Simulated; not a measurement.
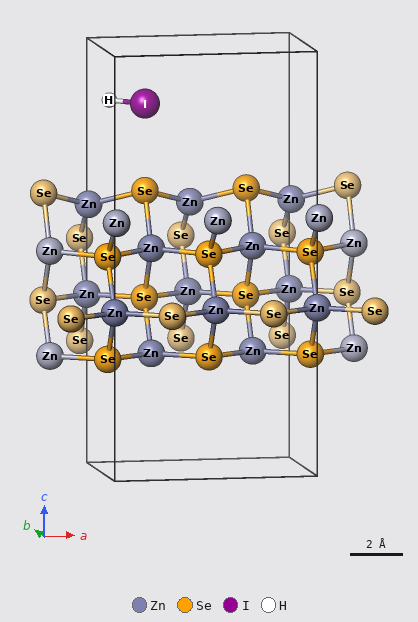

The structure as given in the input (ball-and-stick view of the cell of the calculation, with the vacuum cut short, seen slightly off an axis; neighbours outside the cell are drawn fainter). An atom can appear more than once, as a periodic image.

# Run report: Zn₈HSe₈I, geometry relaxation (part 1 of 3)

The run: geometry relaxation of Zn₈HSe₈I (slab, 18 atoms in the cell). Method and program: DFT PBE+D3(BJ), scalar-relativistic, plane waves, PAW, no spin polarisation.

The structure derives from an entry of the Crystallography Open Database. The input holds or restrains some coordinates. Forces given for the steps count only the free coordinates. It belongs to a series of runs on one base structure; here: 1 HI a cell, flat, over a top Se site.

### What the program printed
```
Engine: dft, x86_64-unknown-linux-gnu
Pseudopotentials: kind: paw
Pseudopotential: Zn, paw, valence charge 12, recommended cutoff 420 eV (normal), Zn.paw
Pseudopotential: Se, paw, valence charge 16, recommended cutoff 420 eV (normal), Se.paw
Pseudopotential: I, paw, valence charge 17, recommended cutoff 420 eV (normal), I.paw
Pseudopotential: H, paw, valence charge 1, recommended cutoff 420 eV (normal), H.paw
Functional definition: PBE
  parameter kappa = 0.804
  parameter beta = 0.06672455060314922
  exchange = pbe_x(kappa = kappa, mu = beta*pi^2/3)
  correlation = pbe_c(beta = beta)
Crystal: 18 atoms, lattice volume = 1085.286 Å³
Basis set: ecut = 420 eV, 21281 PW (Γ), exchange–correlation on 108×80×324 points (8 copies of the dense FFT grid, shifted against one another)
Bands: 146, of which v1, the nominal top of the filled ones, is band 121 counted from 1 (120 counted from 0)
Symmetry: 1 space group operations
Space group: P1 (ITA 1), of the structure as read, at distance tolerance 1.0e-4 Å
k-points: 4 of 6 (time reversal used)
Non-local potential: Zn, projectors of the file, l = 0: 2, l = 1: 2, l = 2: 3, l = 3: 1
Non-local potential: Se, projectors of the file, l = 0: 2, l = 1: 2, l = 2: 3, l = 3: 1
Non-local potential: I, projectors of the file, l = 0: 2, l = 1: 2, l = 2: 2, l = 3: 2
Non-local potential: H, projectors of the file, l = 0: 2, l = 1: 1
PAW form: soft (Blöchl's): semilocal exchange-correlation on the pseudo side does not see the compensation charge
PAW one-centre angular grid: Zn, 590 points (default); XC on 64 Gauss nodes
PAW one-centre angular grid: Se, 590 points (default); XC on 64 Gauss nodes
PAW one-centre angular grid: I, 590 points (default); XC on 64 Gauss nodes
PAW one-centre angular grid: H, 110 points (default); XC on 64 Gauss nodes
Initial density: superposition of atomic densities (neutral atoms: chi_scale 0, normalization atom), corrected by the library's trained network
Initial wavefunctions: pseudopotential atomic-orbital guess
Functional: x = pbe(κ = 0.804, μ = 0.2195149727645171), c = pbe(β = 0.06672455060314922)
SCF iter   1: F=—  HF=-77845.726998 eV  |F-HF|=—  |Δ(HF+E_count)|=         —  Δρ=9.39e-4  dr2=3.69e-2  ethr=1.77e-3  p=-0.184 e·Å  D=-3.06e-2 V/Å  ΔV_dip=0.73 eV  dr2_dipole=7.89e-3  V_vac-E_F(+/−)=5.14/4.41 eV  ⟨swp⟩=9.0  Hψ=2585  notcnv=0  defer=40
efield: sawtooth ramp at fractional position 0.0132 (placed from the atoms, in the widest stretch of the axis that holds none; the zero of the levels goes with the place), width 0.0400; the density the first Hamiltonian is built on has a dipole p = -0.184 e·Å; the dipole correction subtracts the counter field D = -3.06e-2 V/Å, which shifts the + side's vacuum level by +0.73 eV against the − side's; the planar-averaged density in the ramp window peaks in size at 1.5e-5 e/Å³
preconditioner: auto → Resta (q_TF=auto, 2.125 Å⁻¹)  ε∞=2.8  [insulator: Δε(μ)=1.418 eV  Ē_g=10.375 eV  σ=0.050 eV  W_gap=1.00  n_scr=174 (ndim 8)  ℏωp=13.9 eV  f_vac=0.594  D(μ)=0.00/eV (n_scr^D=0)  ε∞_Penn≈2.8  vacuum switching on, ρ_ref=7.8e-3 e/Å³]
SCF iter   2: F=—  HF=-77845.715869 eV  |F-HF|=—  |Δ(HF+E_count)|=   1.11e-2  Δρ=4.58e-4  dr2=8.25e-3  ethr=1.52e-5  p=-0.089 e·Å  D=-1.48e-2 V/Å  ΔV_dip=0.36 eV  dr2_dipole=6.58e-5  V_vac-E_F(+/−)=4.86/4.51 eV  ⟨swp⟩=2.2  Hψ=1038  notcnv=0  defer=63
SCF iter   3: F=—  HF=-77845.715102 eV  |F-HF|=—  |Δ(HF+E_count)|=   7.67e-4  Δρ=2.33e-4  dr2=1.40e-3  ethr=3.41e-6  p=-0.082 e·Å  D=-1.37e-2 V/Å  ΔV_dip=0.33 eV  dr2_dipole=3.00e-4  V_vac-E_F(+/−)=4.81/4.49 eV  ⟨swp⟩=2.0  Hψ=618  notcnv=0  defer=63
SCF iter   4: F=—  HF=-77845.715691 eV  |F-HF|=—  |Δ(HF+E_count)|=   5.89e-4  Δρ=1.04e-4  dr2=2.40e-4  ethr=5.78e-7  p=-0.063 e·Å  D=-1.05e-2 V/Å  ΔV_dip=0.25 eV  dr2_dipole=1.78e-5  V_vac-E_F(+/−)=4.75/4.50 eV  ⟨swp⟩=2.0  Hψ=804  notcnv=0  defer=63
SCF iter   5: F=—  HF=-77845.715865 eV  |F-HF|=—  |Δ(HF+E_count)|=   1.73e-4  Δρ=4.86e-5  dr2=4.03e-5  ethr=9.90e-8  p=-0.063 e·Å  D=-1.06e-2 V/Å  ΔV_dip=0.25 eV  dr2_dipole=6.05e-6  V_vac-E_F(+/−)=4.76/4.50 eV  ⟨swp⟩=2.0  Hψ=952  notcnv=0  defer=69
SCF iter   6: F=-77845.715882 eV  HF=-77845.715880 eV  |F-HF|=1.99e-6  |Δ(HF+E_count)|=   1.53e-5  Δρ=1.73e-5  dr2=3.22e-6  ethr=1.65e-8  p=-0.062 e·Å  D=-1.03e-2 V/Å  ΔV_dip=0.25 eV  dr2_dipole=1.83e-8  V_vac-E_F(+/−)=4.75/4.50 eV  ⟨swp⟩=22.0  Hψ=6853  notcnv=0
SCF 1 converged in 6 iterations: F = -77845.715882 eV  dr2 = 3.22e-6
  greatest PAW one-centre occupation: 1.000 electrons in one spin orbital (limit 2), on the Se atom at site 14 (counted from 0), in its partial waves of l = 2
relax step   1: F+E_penalty+E_count = -77845.71588184 eV  Δ(F+E_penalty+E_count) = +0.000e0 eV  max|allowed force component| = 1.126e0 eV/Å  Δτ_max = 0.0000 Å  (6 SCF iters, dr2 threshold 4.00e-5 eV, accepted)
Initial density: handed on by an earlier stage of this run
Initial wavefunctions: those handed on with the density
iter 1 solved again at ethr=2.48e-5 eV; its pass at ethr=3.10e-3 eV (dr2=6.01e-2 eV) is discarded
SCF iter   1: F=—  HF=-77845.867282 eV  |F-HF|=—  |Δ(HF+E_count)|=         —  Δρ=2.98e-3  dr2=6.18e-2  ethr=2.48e-5  p=-0.062 e·Å  D=-1.03e-2 V/Å  ΔV_dip=0.25 eV  dr2_dipole=3.41e-4  V_vac-E_F(+/−)=4.75/4.51 eV  ⟨swp⟩=2.0  Hψ=2240  notcnv=0  defer=74
efield: sawtooth ramp at fractional position 0.0132 (handed on by an earlier solve), width 0.0400; the density the first Hamiltonian is built on has a dipole p = -0.062 e·Å; the dipole correction subtracts the counter field D = -1.03e-2 V/Å, which shifts the + side's vacuum level by +0.25 eV against the − side's; the planar-averaged density in the ramp window peaks in size at 3.7e-6 e/Å³
preconditioner: auto → Resta (q_TF=auto, 2.125 Å⁻¹)  ε∞=2.8  [insulator: Δε(μ)=1.422 eV  Ē_g=10.387 eV  σ=0.050 eV  W_gap=1.00  n_scr=174 (ndim 8)  ℏωp=13.9 eV  f_vac=0.594  D(μ)=0.00/eV (n_scr^D=0)  ε∞_Penn≈2.8  vacuum switching on, ρ_ref=7.8e-3 e/Å³]
SCF iter   2: F=—  HF=-77845.855022 eV  |F-HF|=—  |Δ(HF+E_count)|=   1.23e-2  Δρ=1.27e-3  dr2=1.03e-2  ethr=2.48e-5  p=-0.074 e·Å  D=-1.23e-2 V/Å  ΔV_dip=0.29 eV  dr2_dipole=5.63e-7  V_vac-E_F(+/−)=4.79/4.50 eV  ⟨swp⟩=2.8  Hψ=883  notcnv=0  defer=74
SCF iter   3: F=—  HF=-77845.854754 eV  |F-HF|=—  |Δ(HF+E_count)|=   2.67e-4  Δρ=3.53e-4  dr2=1.11e-3  ethr=4.27e-6  p=-0.074 e·Å  D=-1.24e-2 V/Å  ΔV_dip=0.30 eV  dr2_dipole=1.13e-4  V_vac-E_F(+/−)=4.80/4.51 eV  ⟨swp⟩=2.0  Hψ=985  notcnv=0  defer=74
SCF iter   4: F=—  HF=-77845.855063 eV  |F-HF|=—  |Δ(HF+E_count)|=   3.08e-4  Δρ=1.04e-4  dr2=3.81e-4  ethr=4.57e-7  p=-0.086 e·Å  D=-1.44e-2 V/Å  ΔV_dip=0.34 eV  dr2_dipole=1.29e-4  V_vac-E_F(+/−)=4.84/4.49 eV  ⟨swp⟩=2.0  Hψ=893  notcnv=0  defer=74
SCF iter   5: F=-77845.855046 eV  HF=-77845.855033 eV  |F-HF|=1.22e-5  |Δ(HF+E_count)|=   2.95e-5  Δρ=4.92e-5  dr2=2.16e-5  ethr=3.27e-8  p=-0.080 e·Å  D=-1.34e-2 V/Å  ΔV_dip=0.32 eV  dr2_dipole=2.31e-6  V_vac-E_F(+/−)=4.82/4.50 eV  ⟨swp⟩=18.8  Hψ=5804  notcnv=0
SCF 2 converged in 5 iterations: F = -77845.855046 eV  dr2 = 2.16e-5
  Residual-converged pass: ⟨swp⟩=1.0  Hψ=600  notcnv=0  max |occ|·‖R‖ = 7.0e-9 eV (tolerance 1.0e-8 eV)  dr2=2.16e-5  dr2_onsite=2.50e-6  max |Δocc| = 2.0e-100
relax step   2: F+E_penalty+E_count = -77845.85504557 eV  Δ(F+E_penalty+E_count) = -1.392e-1 eV  max|allowed force component| = 7.835e-1 eV/Å  Δτ_max = 0.1943 Å  (5 SCF iters, dr2 threshold 7.93e-5 eV, accepted)
[... from here on the SCF iterations and repeated set-up lines of each step are left out, up to the last step ...]
SCF 3 converged in 5 iterations: F = -77845.911837 eV  dr2 = 9.51e-6
relax step   3: F+E_penalty+E_count = -77845.91183682 eV  Δ(F+E_penalty+E_count) = -5.679e-2 eV  max|allowed force component| = 9.264e-2 eV/Å  Δτ_max = 0.1989 Å  (5 SCF iters, dr2 threshold 3.84e-5 eV, accepted)
SCF 4 converged in 8 iterations: F = -77845.923845 eV  dr2 = 3.09e-8
relax step   4: F+E_penalty+E_count = -77845.92384532 eV  Δ(F+E_penalty+E_count) = -1.201e-2 eV  max|allowed force component| = 6.397e-2 eV/Å  Δτ_max = 0.2000 Å  (8 SCF iters, accepted)
SCF 5 converged in 8 iterations: F = -77845.927100 eV  dr2 = 1.40e-8
relax step   5: F+E_penalty+E_count = -77845.92709979 eV  Δ(F+E_penalty+E_count) = -3.254e-3 eV  max|allowed force component| = 4.176e-2 eV/Å  Δτ_max = 0.2000 Å  (8 SCF iters, accepted)
SCF 6 converged in 7 iterations: F = -77845.928728 eV  dr2 = 8.38e-8
relax step   6: F+E_penalty+E_count = -77845.92872786 eV  Δ(F+E_penalty+E_count) = -1.628e-3 eV  max|allowed force component| = 2.818e-2 eV/Å  Δτ_max = 0.1038 Å  (7 SCF iters, accepted)
SCF 7 converged in 7 iterations: F = -77845.929453 eV  dr2 = 5.73e-8
relax step   7: F+E_penalty+E_count = -77845.92945258 eV  Δ(F+E_penalty+E_count) = -7.247e-4 eV  max|allowed force component| = 3.434e-2 eV/Å  Δτ_max = 0.1059 Å  (7 SCF iters, accepted)
SCF 8 converged in 7 iterations: F = -77845.930033 eV  dr2 = 9.80e-8
relax step   8: F+E_penalty+E_count = -77845.93003310 eV  Δ(F+E_penalty+E_count) = -5.805e-4 eV  max|allowed force component| = 9.298e-2 eV/Å  Δτ_max = 0.1463 Å  (7 SCF iters, accepted)
SCF 9 converged in 4 iterations: F = -77845.930782 eV  dr2 = 6.77e-6
relax step   9: F+E_penalty+E_count = -77845.93078175 eV  Δ(F+E_penalty+E_count) = -7.486e-4 eV  max|allowed force component| = 7.230e-2 eV/Å  Δτ_max = 0.0317 Å  (4 SCF iters, dr2 threshold 8.65e-6 eV, accepted)
SCF 10 converged in 7 iterations: F = -77845.932828 eV  dr2 = 1.66e-7
relax step  10: F+E_penalty+E_count = -77845.93282814 eV  Δ(F+E_penalty+E_count) = -2.046e-3 eV  max|allowed force component| = 3.353e-2 eV/Å  Δτ_max = 0.1688 Å  (7 SCF iters, dr2 threshold 3.16e-6 eV, accepted)
SCF 11 converged in 2 iterations: F = -77845.932828 eV  dr2 = 4.72e-8
relax step  11: F+E_penalty+E_count = -77845.93282826 eV  Δ(F+E_penalty+E_count) = -1.229e-7 eV  max|allowed force component| = 3.349e-2 eV/Å  Δτ_max = 0.0000 Å  (2 SCF iters, accepted)
SCF iter   1: F=—  HF=-77845.940050 eV  |F-HF|=—  |Δ(HF+E_count)|=         —  Δρ=3.47e-3  dr2=6.09e-2  ethr=2.66e-4  p=-0.111 e·Å  D=-1.86e-2 V/Å  ΔV_dip=0.45 eV  dr2_dipole=9.69e-5  V_vac-E_F(+/−)=4.95/4.50 eV  ⟨swp⟩=6.0  Hψ=1648  notcnv=0  defer=63
efield: sawtooth ramp at fractional position 0.0132 (handed on by an earlier solve), width 0.0400; the density the first Hamiltonian is built on has a dipole p = -0.111 e·Å; the dipole correction subtracts the counter field D = -1.86e-2 V/Å, which shifts the + side's vacuum level by +0.45 eV against the − side's; the planar-averaged density in the ramp window peaks in size at 8.2e-6 e/Å³
preconditioner: auto → Resta (q_TF=auto, 2.125 Å⁻¹)  ε∞=2.8  [insulator: Δε(μ)=1.409 eV  Ē_g=10.380 eV  σ=0.050 eV  W_gap=1.00  n_scr=174 (ndim 8)  ℏωp=13.9 eV  f_vac=0.592  D(μ)=0.00/eV (n_scr^D=0)  ε∞_Penn≈2.8  vacuum switching on, ρ_ref=7.8e-3 e/Å³]
SCF iter   2: F=—  HF=-77845.933940 eV  |F-HF|=—  |Δ(HF+E_count)|=   6.11e-3  Δρ=1.58e-3  dr2=1.16e-2  ethr=2.52e-5  p=-0.098 e·Å  D=-1.63e-2 V/Å  ΔV_dip=0.39 eV  dr2_dipole=6.99e-5  V_vac-E_F(+/−)=4.90/4.51 eV  ⟨swp⟩=2.0  Hψ=1009  notcnv=0  defer=64
SCF iter   3: F=—  HF=-77845.935013 eV  |F-HF|=—  |Δ(HF+E_count)|=   1.07e-3  Δρ=3.61e-4  dr2=1.09e-3  ethr=4.79e-6  p=-0.116 e·Å  D=-1.94e-2 V/Å  ΔV_dip=0.47 eV  dr2_dipole=1.40e-4  V_vac-E_F(+/−)=4.96/4.50 eV  ⟨swp⟩=2.0  Hψ=834  notcnv=0  defer=64
SCF iter   4: F=—  HF=-77845.935246 eV  |F-HF|=—  |Δ(HF+E_count)|=   2.34e-4  Δρ=8.06e-5  dr2=2.60e-4  ethr=4.50e-7  p=-0.106 e·Å  D=-1.77e-2 V/Å  ΔV_dip=0.42 eV  dr2_dipole=1.02e-4  V_vac-E_F(+/−)=4.93/4.51 eV  ⟨swp⟩=2.2  Hψ=834  notcnv=0  defer=64
SCF iter   5: F=—  HF=-77845.935232 eV  |F-HF|=—  |Δ(HF+E_count)|=   1.43e-5  Δρ=4.38e-5  dr2=2.18e-5  ethr=1.07e-7  p=-0.112 e·Å  D=-1.86e-2 V/Å  ΔV_dip=0.45 eV  dr2_dipole=1.78e-6  V_vac-E_F(+/−)=4.95/4.50 eV  ⟨swp⟩=2.0  Hψ=604  notcnv=0  defer=64
SCF iter   6: F=—  HF=-77845.935356 eV  |F-HF|=—  |Δ(HF+E_count)|=   1.24e-4  Δρ=1.10e-5  dr2=1.26e-6  ethr=9.01e-9  p=-0.111 e·Å  D=-1.86e-2 V/Å  ΔV_dip=0.45 eV  dr2_dipole=5.69e-8  V_vac-E_F(+/−)=4.95/4.50 eV  ⟨swp⟩=2.0  Hψ=867  notcnv=0  defer=64
SCF iter   7: F=—  HF=-77845.935357 eV  |F-HF|=—  |Δ(HF+E_count)|=   7.25e-7  Δρ=6.01e-6  dr2=2.52e-7  ethr=5.20e-10  p=-0.111 e·Å  D=-1.86e-2 V/Å  ΔV_dip=0.45 eV  dr2_dipole=1.14e-9  V_vac-E_F(+/−)=4.95/4.50 eV  ⟨swp⟩=2.0  Hψ=934  notcnv=0  defer=65
iter 8 did not close the SCF: its close was put off until two iterations running show no level that it waits for move by more than its bar (scf_convergence_deferred on its scf_iter line)
SCF iter   8: F=-77845.935357 eV  HF=-77845.935357 eV  |F-HF|=1.74e-8  |Δ(HF+E_count)|=   4.19e-8  Δρ=1.59e-6  dr2=2.14e-8  ethr=4.13e-11  p=-0.111 e·Å  D=-1.86e-2 V/Å  ΔV_dip=0.45 eV  dr2_dipole=3.29e-12  V_vac-E_F(+/−)=4.95/4.50 eV  ⟨swp⟩=19.5  Hψ=4721  notcnv=0
iter 9 did not close the SCF: its close was put off until two iterations running show no level that it waits for move by more than its bar (scf_convergence_deferred on its scf_iter line)
SCF iter   9: F=-77845.935357 eV  HF=-77845.935357 eV  |F-HF|=1.98e-9  |Δ(HF+E_count)|=   2.46e-8  Δρ=3.66e-7  dr2=1.48e-9  ethr=8.83e-12  p=-0.111 e·Å  D=-1.86e-2 V/Å  ΔV_dip=0.45 eV  dr2_dipole=1.85e-11  V_vac-E_F(+/−)=4.95/4.50 eV  ⟨swp⟩=8.5  Hψ=3857  notcnv=0
SCF iter  10: F=-77845.935357 eV  HF=-77845.935357 eV  |F-HF|=8.73e-11  |Δ(HF+E_count)|=   1.85e-9  Δρ=1.26e-7  dr2=1.91e-10  ethr=1.00e-12  p=-0.111 e·Å  D=-1.86e-2 V/Å  ΔV_dip=0.45 eV  dr2_dipole=1.53e-13  V_vac-E_F(+/−)=4.95/4.50 eV  ⟨swp⟩=5.5  Hψ=3473  notcnv=0
SCF 12 converged in 10 iterations: F = -77845.935357 eV  dr2 = 1.91e-10
relax step  12: F+E_penalty+E_count = -77845.93535686 eV  Δ(F+E_penalty+E_count) = -2.529e-3 eV  max|allowed force component| = 2.981e-2 eV/Å  Δτ_max = 0.1932 Å  (10 SCF iters, accepted)
```

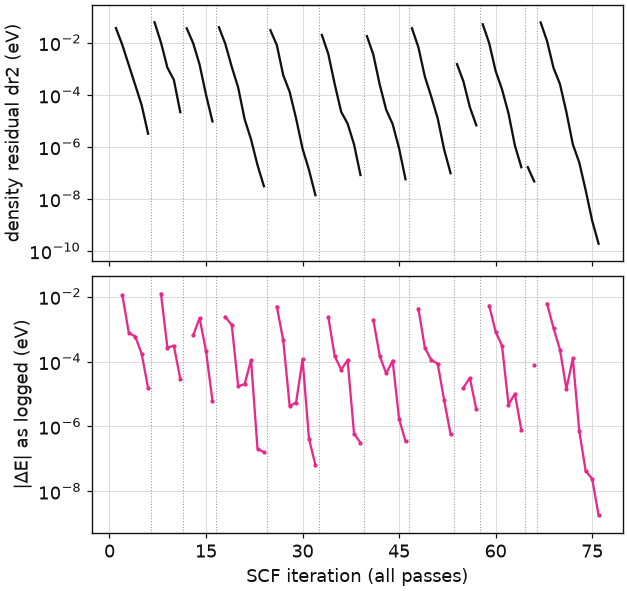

Convergence of the self-consistent field: density residual dr2 and size of the energy change against the SCF iteration. The dotted lines part the SCF passes of the relaxation: geometry steps, rejected trials and re-solves on a re-selected basis. The 12 passes take 2 to 10 iterations each, 76 in all.

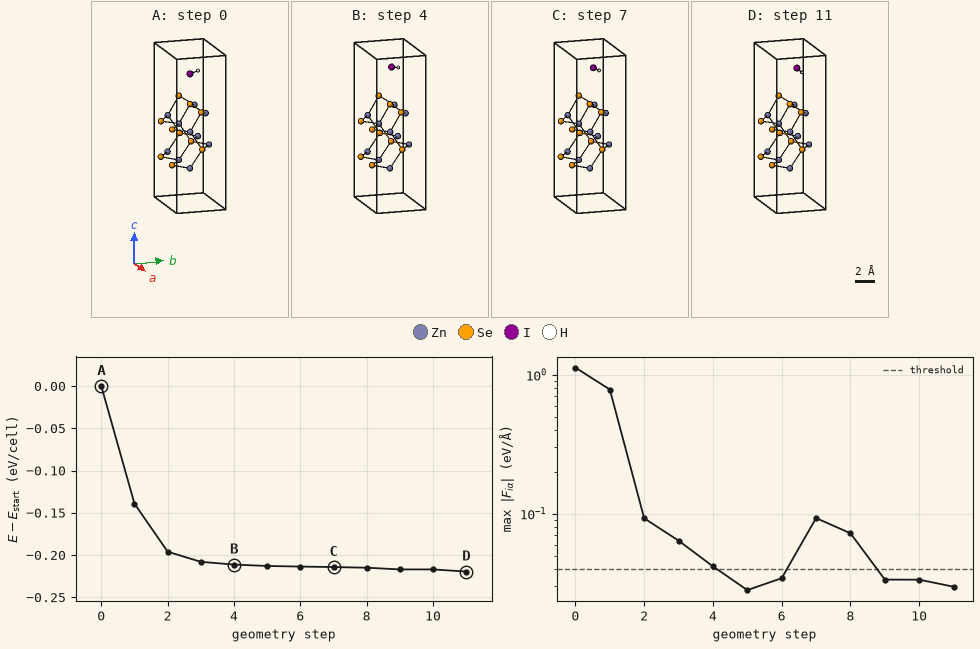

Frames of the restrained relaxation (ball-and-stick view of the cell of the calculation, with the vacuum cut short (origin shifted), seen slightly off an axis) above the curves, on which the letters mark them (the first geometry is step 0 here and step 1 in the log).

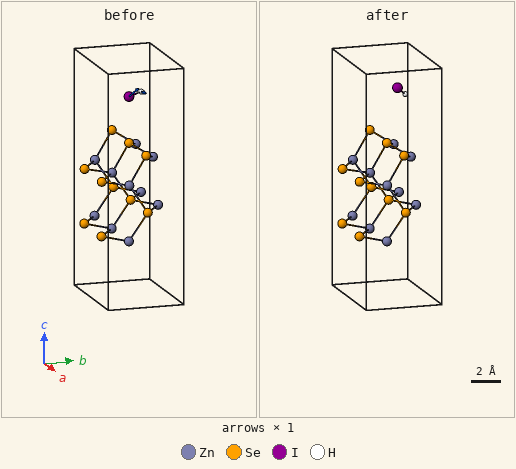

Before (left) and after (right) the restrained relaxation, at one scale (ball-and-stick view of the cell of the calculation, with the vacuum cut short (origin shifted), seen slightly off an axis). The blue arrows give the displacements, at true length. After 11 geometry steps the energy has fallen by 0.219 eV per cell of the calculation. The largest force component goes from 1.1 to 0.03 eV/Å. The atom that moves furthest is I17 (0.98 Å). Largest moves by element: I 0.98 Å, H 0.48 Å, Zn 0.02 Å, Se 0.01 Å. The cell stays as it was. Distances before and after: I17–H18 1.726 → 1.627 Å. (Atoms are counted from 1 in the order of the input.)

Timing: the PBE+D3(BJ) relaxation behind this (18 atoms in its input) needed 2.5 min on 4 threads of Intel Xeon 6975P-C (Granite Rapids), with a peak memory of 2.6 GiB. Launch command: `dft run input.yaml --threads 4 --pin off --max-ram 10240MiB --backend cpu --events-out ev --progress --plain --runs-dir out`. The host was shared with other jobs. The program was a development build.
